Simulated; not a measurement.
C₁₂H₁₀N₂Ti: single-point calculation

The run: single-point calculation of C₁₂H₁₀N₂Ti (TiCp2(CN)2). Method and program: RHF/STO-3G.

The geometry comes from this level: PBE-D4/def2-SVP.

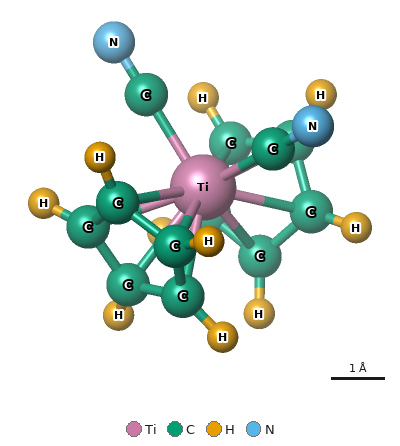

Figure 1. The structure as given in the input (ball-and-stick view, seen at a tilt). Sticks mark near contacts. Bond lengths as drawn: C–C 1.42 to 1.43 Å, C–H 1.09 to 1.10 Å, C–N 1.18 Å and C–Ti 2.10 to 2.39 Å.

### Summary

| quantity | value |
| --- | --- |
| outcome | converged |
| total energy | −38151.6789 eV |
| SCF solution under orbital rotations | stable |
| HOMO | −7.87 eV |
| LUMO | 4.64 eV |
| hardware | 2 CPU threads and a GPU, shared host |
| wall time | 3.2 s (CPU time 2.9 s) |
| peak memory | 0.76 GiB |

### Input
```yaml
crystal:
  periodic: [false, false, false]
  atoms:
    - {symbol: Ti, position_ang: [0.305501, 0.034358, -0.000036]}
    - {symbol: C, position_ang: [-1.529523, 0.281117, 1.460977]}
    - {symbol: C, position_ang: [-0.523980, 1.174164, 1.917024]}
    - {symbol: C, position_ang: [0.599226, 0.397395, 2.337523]}
    - {symbol: C, position_ang: [0.281040, -0.976430, 2.152704]}
    - {symbol: C, position_ang: [-1.026066, -1.052772, 1.585848]}
    - {symbol: H, position_ang: [-2.517834, 0.564234, 1.080469]}
    - {symbol: H, position_ang: [-0.576719, 2.269426, 1.914370]}
    - {symbol: H, position_ang: [1.552796, 0.795832, 2.702681]}
    - {symbol: H, position_ang: [0.933032, -1.824624, 2.385513]}
    - {symbol: H, position_ang: [-1.557389, -1.975109, 1.321927]}
    - {symbol: C, position_ang: [-1.412809, -0.647868, -1.460668]}
    - {symbol: C, position_ang: [-0.218792, -1.256241, -1.930520]}
    - {symbol: C, position_ang: [0.672675, -0.219075, -2.342970]}
    - {symbol: C, position_ang: [0.021875, 1.029772, -2.142377]}
    - {symbol: C, position_ang: [-1.259739, 0.771221, -1.572810]}
    - {symbol: H, position_ang: [-2.297245, -1.173206, -1.081733]}
    - {symbol: H, position_ang: [0.003286, -2.329872, -1.941834]}
    - {symbol: H, position_ang: [1.694983, -0.361981, -2.711834]}
    - {symbol: H, position_ang: [0.441155, 2.016277, -2.365663]}
    - {symbol: H, position_ang: [-2.004348, 1.528509, -1.299732]}
    - {symbol: C, position_ang: [1.530393, 1.735193, -0.001538]}
    - {symbol: N, position_ang: [2.231574, 2.685335, 0.023004]}
    - {symbol: C, position_ang: [1.879403, -1.349532, -0.001016]}
    - {symbol: N, position_ang: [2.777486, -2.116111, -0.029290]}
basis:
  gaussian: {orbitals: STO-3G}
hamiltonian: {xc: hf}
scf: {omitted_lower_state_checks: [starts]}
output: {orbitals: {seedname: orbitals}}
```

Run as:
```bash
dft run in.yaml --threads 2 --pin off --events-out ev --progress --plain --max-ram 32768MiB --backend cuda --devices 0, --max-vram 18GiB
```

### The program's output
```
Functional definition: HF
  name "HF"
  cite "Fock, Z. Phys. 61, 126 (1930) doi:10.1007/BF01340294"
  parent pbe
  exchange = exact_x
  correlation = 0
these checks for a lower state are left out or cut short: starts
1386 factors; integrals over basis functions are off by at most 5.2e-5 eV
mean field evaluation 1: about -38141.7220 eV, gradient 5.5e1 eV
mean field evaluation 2: about -38142.2475 eV, gradient 5.5e1 eV
mean field evaluation 4: about -38151.5456 eV, gradient 5.8e0 eV
mean field evaluation 8: about -38151.6839 eV, gradient 5.8e-2 eV
mean field -38151.67891427 eV, -1402.0483399628 hartree, gradient 1.8e-5 eV, S^2 0.000000; 0 other end points of the search recorded, 0 dependent functions left out
reference -38151.67891427 eV, -1402.0483399628 hartree; 59, 59 occupied and 39, 39 virtual orbitals, 1386 factors
Total energy: -38151.67891427 eV, -1402.0483399628 hartree
Checks for a lower state left out: starts
```

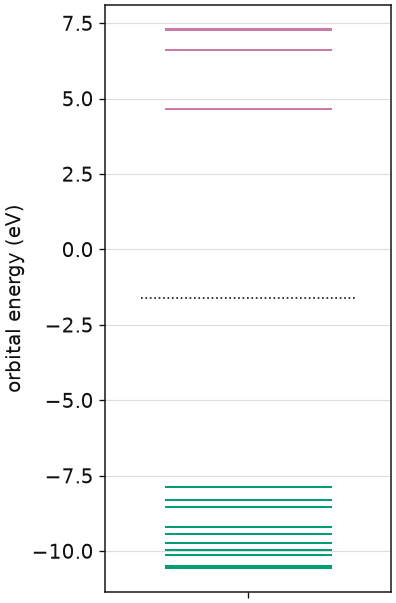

Figure 2. Orbital energies near the frontier; the dotted line parts filled from empty levels, and levels within 0.02 eV of each other stand side by side. Highest filled −7.87 eV, lowest empty 4.64 eV, 12.51 eV apart.

Hardware used: one NVIDIA H100 GPU, with 2 threads of AMD EPYC 7R13. The machine and GPU were shared with other jobs. The program was a development build.
